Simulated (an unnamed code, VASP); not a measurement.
# Cross-check of In4As4I between VASP and the unnamed code, part 2 of 2

Wanted: the spread between two codes on one cell, functional and k mesh.  The structure shown is the end of the VASP relaxation below.

VASP 6.6.1 and the unnamed code.

So far: The starting structure; VASP: relaxation, LDA.

### Step 3. The unnamed code: single point, LDA

Level of this step: the unnamed code beside VASP: Kohn-Sham DFT, plane waves, LDA (unnamed code).

The unnamed code runs on its default PAW (the set named soft_2) files.

The same cell, functional (in two slightly different forms), mesh and smearing now go to the unnamed code, which takes its cutoff from its data sets.

File input.yaml:

```yaml
crystal:
  lattice:
    - [8.55316363, 0.0, 0.0]
    - [-4.27658181, 7.40725698, 0.0]
    - [0.0, 0.0, 23.91646804]
  atoms:
    - { symbol: As, position: [0.5, 0.0, 0.31191897] }
    - { symbol: As, position: [0.5, 0.5, 0.31191897] }
    - { symbol: As, position: [0.0, 0.0, 0.31191897] }
    - { symbol: As, position: [0.0, 0.5, 0.31191897] }
    - { symbol: As, position: [0.66815721, 0.81948856, 0.46801498] }
    - { symbol: As, position: [0.62276478, 0.31518371, 0.45600126] }
    - { symbol: As, position: [0.16695778, 0.81864506, 0.46871927] }
    - { symbol: As, position: [0.12327683, 0.31566436, 0.45605504] }
    - { symbol: In, position: [0.16666667, 0.83333333, 0.34841907] }
    - { symbol: In, position: [0.16666667, 0.33333333, 0.34841907] }
    - { symbol: In, position: [0.66666667, 0.83333333, 0.34841907] }
    - { symbol: In, position: [0.66666667, 0.33333333, 0.34841907] }
    - { symbol: In, position: [0.33051614, 0.63527957, 0.4985209] }
    - { symbol: In, position: [0.29416756, 0.15944767, 0.49547112] }
    - { symbol: In, position: [0.8288781, 0.63393884, 0.49895114] }
    - { symbol: In, position: [0.79423623, 0.15923926, 0.49526744] }
    - { symbol: I, position: [0.86154871, 0.40019896, 0.59068841] }
    - { symbol: I, position: [0.36859367, 0.41078793, 0.59023539] }
hamiltonian:
  xc: lda
  pseudopotentials: { kind: paw }
kpoints:
  mp_grid: { grid: [2, 2, 1] }
scf:
  occupations: { method: gaussian, width: 0.05 }
  n_extra_bands: 8
efield:
  axis: 3
  dipole_correction: true
  ramp_width: 0.04
output:
  forces: true
  eigenvalues: true
```

Launch:

```
$ dft run input.yaml --threads 8 --pin off --max-ram 18432MiB --backend cpu --events-out ev --progress --plain --runs-dir out
```

Numbers of over 12 decimals in the logs are rounded to 6 here.

The log of the run:

```text
scf.n_extra_bands = 8 over 129 filled bands (N_el = 258.0): the run solves 137 bands
Engine: dft, x86_64-unknown-linux-gnu
Pseudopotentials: kind: paw
Pseudopotential: As, paw, valence charge 15, recommended cutoff 420 eV (normal), As.paw
Pseudopotential: In, paw, valence charge 13, recommended cutoff 420 eV (normal), In.paw
Pseudopotential: I, paw, valence charge 17, recommended cutoff 420 eV (normal), I.paw
Functional definition: SPW92
  exchange = slater_x
  correlation = pw_c
Crystal: 18 atoms, lattice volume = 1515.239 Å³
Basis set: ecut = 420 eV, 29617 PW (Γ)
Bands: 137, of which v1, the nominal top of the filled ones, is band 129 counted from 1 (128 counted from 0)
Symmetry: 1 space group operations
Space group: P1 (ITA 1), of the structure as read, at distance tolerance 1.1e-4 Å
k-points: 4
Non-local potential: As, projectors of the file, l = 0: 2, l = 1: 2, l = 2: 3, l = 3: 1
Non-local potential: In, projectors of the file, l = 0: 2, l = 1: 2, l = 2: 2, l = 3: 2
Non-local potential: I, projectors of the file, l = 0: 2, l = 1: 2, l = 2: 2, l = 3: 2
PAW form: soft (Blöchl's): semilocal exchange-correlation on the pseudo side does not see the compensation charge
PAW frozen core: As, regenerated for the run's functional, and the local potential with it (the file was generated under x = pbe(κ = 0.804, μ = 0.219515), c = pbe(β = 0.066725))
PAW frozen core: In, regenerated for the run's functional, and the local potential with it (the file was generated under x = pbe(κ = 0.804, μ = 0.219515), c = pbe(β = 0.066725))
PAW frozen core: I, regenerated for the run's functional, and the local potential with it (the file was generated under x = pbe(κ = 0.804, μ = 0.219515), c = pbe(β = 0.066725))
PAW one-centre angular grid: As, 590 points (default); XC on 64 Gauss nodes
PAW one-centre angular grid: In, 590 points (default); XC on 64 Gauss nodes
PAW one-centre angular grid: I, 590 points (default); XC on 64 Gauss nodes
Initial density: superposition of atomic densities (neutral atoms: chi_scale 0, normalization atom), corrected by the library's trained network
Initial wavefunctions: pseudopotential atomic-orbital guess
Functional: x = slater, c = lda
SCF iter   1: F=—  HF=-96556.567764 eV  |F-HF|=—  |Δ(HF+E_count)|=         —  Δρ=4.35e-3  dr2=9.90e-1  ethr=1.77e-3  p=0.295 e·Å  D=3.52e-2 V/Å  ΔV_dip=-0.84 eV  dr2_dipole=2.60e-1  V_vac-E_F(+/−)=5.06/5.91 eV  ⟨swp⟩=6.8  Hψ=2413  notcnv=0
efield: sawtooth ramp at fractional position 0.9313 (placed from the atoms, in the widest stretch of the axis that holds none; the zero of the levels goes with the place), width 0.0400; the density the first Hamiltonian is built on has a dipole p = 0.295 e·Å; the dipole correction subtracts the counter field D = 3.52e-2 V/Å, which shifts the + side's vacuum level by -0.84 eV against the − side's; the planar-averaged density in the ramp window peaks in size at 2.1e-6 e/Å³
preconditioner: auto → LDOS  [metal: Δε(μ)=0.054 eV  Ē_g=11.061 eV  σ=0.050 eV  W_gap=0.48  n_scr=224 (ndim 8)  ℏωp=12.0 eV  f_vac=0.624  D(μ)=17.79/eV (n_scr^D=64)  β→1.0]
SCF iter   2: F=—  HF=-96556.469040 eV  |F-HF|=—  |Δ(HF+E_count)|=   9.87e-2  Δρ=2.62e-3  dr2=1.48e-1  ethr=3.84e-4  p=0.245 e·Å  D=2.92e-2 V/Å  ΔV_dip=-0.70 eV  dr2_dipole=2.82e-2  V_vac-E_F(+/−)=5.22/5.92 eV  ⟨swp⟩=3.0  Hψ=1043  notcnv=0  defer=11
SCF iter   3: F=—  HF=-96556.447284 eV  |F-HF|=—  |Δ(HF+E_count)|=   2.18e-2  Δρ=1.47e-3  dr2=1.01e-1  ethr=5.73e-5  p=0.223 e·Å  D=2.66e-2 V/Å  ΔV_dip=-0.64 eV  dr2_dipole=2.78e-2  V_vac-E_F(+/−)=5.25/5.88 eV  ⟨swp⟩=2.2  Hψ=1003  notcnv=0  defer=11
SCF iter   4: F=—  HF=-96556.429839 eV  |F-HF|=—  |Δ(HF+E_count)|=   1.74e-2  Δρ=4.92e-4  dr2=1.67e-2  ethr=3.90e-5  p=0.199 e·Å  D=2.38e-2 V/Å  ΔV_dip=-0.57 eV  dr2_dipole=4.96e-3  V_vac-E_F(+/−)=5.30/5.87 eV  ⟨swp⟩=2.0  Hψ=874  notcnv=0  defer=11
SCF iter   5: F=—  HF=-96556.428037 eV  |F-HF|=—  |Δ(HF+E_count)|=   1.80e-3  Δρ=2.64e-4  dr2=3.17e-3  ethr=6.49e-6  p=0.179 e·Å  D=2.14e-2 V/Å  ΔV_dip=-0.51 eV  dr2_dipole=4.80e-4  V_vac-E_F(+/−)=5.33/5.84 eV  ⟨swp⟩=2.5  Hψ=854  notcnv=0  defer=11
SCF iter   6: F=—  HF=-96556.427688 eV  |F-HF|=—  |Δ(HF+E_count)|=   3.49e-4  Δρ=1.37e-4  dr2=6.62e-4  ethr=1.23e-6  p=0.174 e·Å  D=2.07e-2 V/Å  ΔV_dip=-0.50 eV  dr2_dipole=7.33e-7  V_vac-E_F(+/−)=5.34/5.84 eV  ⟨swp⟩=2.0  Hψ=902  notcnv=0  defer=11
SCF iter   7: F=—  HF=-96556.427614 eV  |F-HF|=—  |Δ(HF+E_count)|=   7.44e-5  Δρ=6.43e-5  dr2=1.78e-4  ethr=2.56e-7  p=0.174 e·Å  D=2.08e-2 V/Å  ΔV_dip=-0.50 eV  dr2_dipole=2.06e-6  V_vac-E_F(+/−)=5.34/5.84 eV  ⟨swp⟩=2.0  Hψ=846  notcnv=0  defer=11
SCF iter   8: F=—  HF=-96556.427587 eV  |F-HF|=—  |Δ(HF+E_count)|=   2.70e-5  Δρ=2.34e-5  dr2=2.46e-5  ethr=6.91e-8  p=0.175 e·Å  D=2.08e-2 V/Å  ΔV_dip=-0.50 eV  dr2_dipole=2.06e-8  V_vac-E_F(+/−)=5.34/5.84 eV  ⟨swp⟩=2.0  Hψ=820  notcnv=0  defer=11
SCF iter   9: F=—  HF=-96556.427262 eV  |F-HF|=—  |Δ(HF+E_count)|=   3.25e-4  Δρ=7.85e-6  dr2=1.73e-6  ethr=9.53e-9  p=0.175 e·Å  D=2.09e-2 V/Å  ΔV_dip=-0.50 eV  dr2_dipole=8.39e-8  V_vac-E_F(+/−)=5.34/5.84 eV  ⟨swp⟩=2.0  Hψ=945  notcnv=0  defer=11
SCF iter  10: F=—  HF=-96556.427263 eV  |F-HF|=—  |Δ(HF+E_count)|=   1.28e-6  Δρ=3.02e-6  dr2=2.38e-7  ethr=6.69e-10  p=0.175 e·Å  D=2.09e-2 V/Å  ΔV_dip=-0.50 eV  dr2_dipole=6.83e-9  V_vac-E_F(+/−)=5.34/5.84 eV  ⟨swp⟩=2.0  Hψ=935  notcnv=0  defer=11
SCF iter  11: F=-96556.427263 eV  HF=-96556.427263 eV  |F-HF|=1.88e-9  |Δ(HF+E_count)|=   2.60e-7  Δρ=1.10e-6  dr2=3.38e-8  ethr=3.88e-11  p=0.175 e·Å  D=2.09e-2 V/Å  ΔV_dip=-0.50 eV  dr2_dipole=2.45e-11  V_vac-E_F(+/−)=5.34/5.84 eV  ⟨swp⟩=12.5  Hψ=2804  notcnv=0
SCF 1 converged in 11 iterations: F = -96556.427263 eV  dr2 = 3.38e-8
  greatest PAW one-centre occupation: 1.000 electrons in one spin orbital (limit 2), on the I atom at site 16 (counted from 0), in its partial waves of l = 2
SCF converged after 11 iterations
Free energy (F): -96556.427263 eV
Harris-Foulkes:  -96556.427263 eV  (|F-HF|=1.88e-9)
Internal energy: -96556.408526 eV  (E = F + TS)
E sigma→0 (E₀):  -96556.417895 eV
Entropy (-TS):   -0.018737 eV (-1.041 meV/atom)
Fermi energy:    -1.211645 eV
Dipole field:    D = 0.020921 V/Å  (p = 0.175190 e·Å, saw-weighted, corrected)
Work function:   Φ+ = 5.3375 eV   Φ− = 5.8379 eV
Levels:          The Fermi level and band energies are counted from a zero that moves with the ramp; work functions are not
--- Per-component energies (eV) ---
  E_band       = -5469.335807
  E_kinetic    = 3151.927931
  E_local      = -199482.105647  (includes V_loc(G=0)·N_el)
  E_nonlocal   = -2534.815271
  E_hartree    = 98265.679472
  E_xc         = -2586.210322
  E_vxc        = -1691.735127  (∫ρ·V_xc dr)
  E_paw        = -55470.380533  (= ΣΔE_a)
  E_vpaw       = -1446.955315  (= ΣTr[D̂ρ^β])
  E_aug_tail   = 0.000403  (compensation charges beyond the density's cutoff)
  E_efield     = 0.001833  (sawtooth field / dipole correction)
  E_vefield    = 2.980388  (∫n·V_field dr)
  E_ewald      = 62079.053046
  E_core_change = 20.440562  (= ΣΔE_core)
  E_smearing   = -0.018737  (= −TS)
  E_closure    = 0.000000  (closes the sum)
  Σ components = -96556.427263   (vs F -96556.427263, Δ=0.00e0)
--- Forces (eV/Å), atoms counted from 1 ---
  atom   1  As     0.09873991    -0.09200059    -0.07691482
  atom   2  As    -0.11257378     0.07965053    -0.06303004
  atom   3  As     0.10668039    -0.09280882    -0.07891132
  atom   4  As    -0.11183431     0.08007359    -0.05515420
  atom   5  As    -0.03687271     0.00767002     0.03096626
  atom   6  As     0.03523301     0.01527665    -0.00934442
  atom   7  As    -0.03814098     0.02116497     0.02891130
  atom   8  As     0.02620437     0.02596898    -0.00795597
  atom   9  In    -0.03524708    -0.03080016     0.45928042
  atom  10  In     0.05179116    -0.03629879    -0.16938462
  atom  11  In    -0.03137247    -0.03004801     0.45190101
  atom  12  In     0.04764224    -0.03486537    -0.17624325
  atom  13  In    -0.00104049     0.00444866    -0.06571241
  atom  14  In     0.00354844     0.04828683    -0.05450021
  atom  15  In     0.00224395     0.01243549    -0.07229446
  atom  16  In     0.00554184     0.04314235    -0.05912408
  atom  17  I     -0.00366178     0.00459470    -0.03576236
  atom  18  I     -0.00687092    -0.02588768    -0.04798467
  max |Σ_I F_I| component: 1.26e-3 eV/Å
--- Band table (eV) ---
  k-point 0: bands = [... 125 lower, -1.5991, -1.5386, -1.4679, -1.0014, -0.9602, -0.3880, -0.0281, 0.0491, ... 4 higher]
  k-point 1: bands = [... 125 lower, -1.6384, -1.6122, -1.3551, -1.2509, -1.1373, 0.2570, 0.3098, 0.5578, ... 4 higher]
  k-point 2: bands = [... 125 lower, -1.6285, -1.4490, -1.4388, -1.3159, -1.3128, 0.2443, 0.2546, 0.6388, ... 4 higher]
  k-point 3: bands = [... 125 lower, -1.6620, -1.4307, -1.4185, -1.2179, -1.2160, 0.3887, 0.4464, 0.5270, ... 4 higher]
```

Elapsed: 10 s, on 8 threads of Intel Xeon Platinum 8488C (Sapphire Rapids), shared host; peak memory 4.2 GiB; 69 s of CPU time.

The column dr2 measures how far the density is from self-consistency, as an energy; F and HF (Harris–Foulkes) agree once it is small.

### Step 4. Side by side

Known differences besides the PAW data sets themselves: the two LDA forms differ slightly; the data sets hold 258 valence electrons in the unnamed code (default PAW (the set named soft_2) files) and 78 in VASP; the cutoff is 420 eV in the unnamed code and 300 eV in VASP (PREC = Normal, projectors in real space); the unnamed code makes its cores anew for this functional, VASP keeps those of its LDA data sets. Total energies have different zeros and are not compared.

Forces on 10 of the 18 atoms, picked by the larger force of the two programs (eV/Å; atoms numbered as in POSCAR):

| atom | unnamed code x, y, z | VASP x, y, z |
| --- | --- | --- |
| As1 | 0.099, -0.092, -0.077 | 0.102, -0.098, -0.171 |
| As2 | -0.113, 0.080, -0.063 | -0.116, 0.088, -0.158 |
| As3 | 0.107, -0.093, -0.079 | 0.110, -0.099, -0.173 |
| As4 | -0.112, 0.080, -0.055 | -0.116, 0.089, -0.151 |
| In9 | -0.035, -0.031, 0.459 | -0.037, -0.032, 0.532 |
| In10 | 0.052, -0.036, -0.169 | 0.067, -0.026, -0.185 |
| In11 | -0.031, -0.030, 0.452 | -0.033, -0.031, 0.522 |
| In12 | 0.048, -0.035, -0.176 | 0.063, -0.024, -0.192 |
| In15 | 0.002, 0.012, -0.072 | 0.000, 0.016, -0.010 |
| In16 | 0.006, 0.043, -0.059 | -0.002, 0.010, -0.005 |

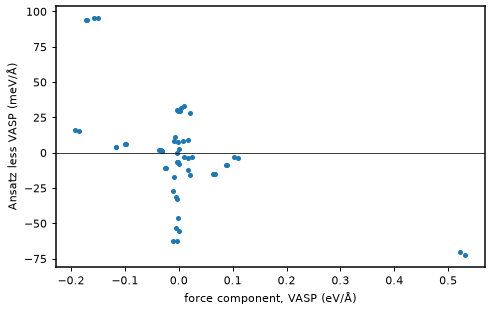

Difference of the force components against their size.

The forces differ by 37 meV/Å r.m.s., which is 29.6 % of the r.m.s. force of 0.12 eV/Å (both taken over all components, held atoms included).

### Step 5. Looking for the cause

The difference is large enough to ask for its cause, so further runs change the set-up of one program at a time, as the table lists.

| run | r.m.s. force difference (meV/Å) |
| --- | --- |
| as above | 37 |
| unnamed code's larger PAW set (cutoff 620 eV) | 37 |
| norm-conserving potentials (cutoff 1088 eV) | 39 |

Wall times of the further runs, in the table's order: the unnamed code 25 s and the unnamed code 38 s, on 8 threads of Intel Xeon Platinum 8488C (Sapphire Rapids), shared host.

### Step 6. Results

| Item | Value |
| --- | --- |
| r.m.s. force difference (single point, LDA) | 37 meV/Å |

In words: The r.m.s. force difference is 37 meV/Å (single point, LDA), beyond the 12 meV/Å picked in this series as the mark of a large difference. For single point, LDA: no further run halves the r.m.s. force difference; only the unnamed code's side was varied, and the unnamed code's runs with other potentials lie closer to each other than to VASP, which for this quantity points to VASP's side; this was not tested here. Differences of this kind measure data sets and numerical settings, not the functional's error against experiment.

[Lines on the potential files, build, host, timing and source positions are cut from VASP's logs without a mark.]

[Logs are printed without paths, hosts, clocks, repeated set-up lines and the standing remarks that a program may print on its own settings, such as how far it seeks lower states.]

[Hosts, paths, dates, database ids (printed as entryN), source tags and the programs' standing remarks are cut or masked in the printed files.]
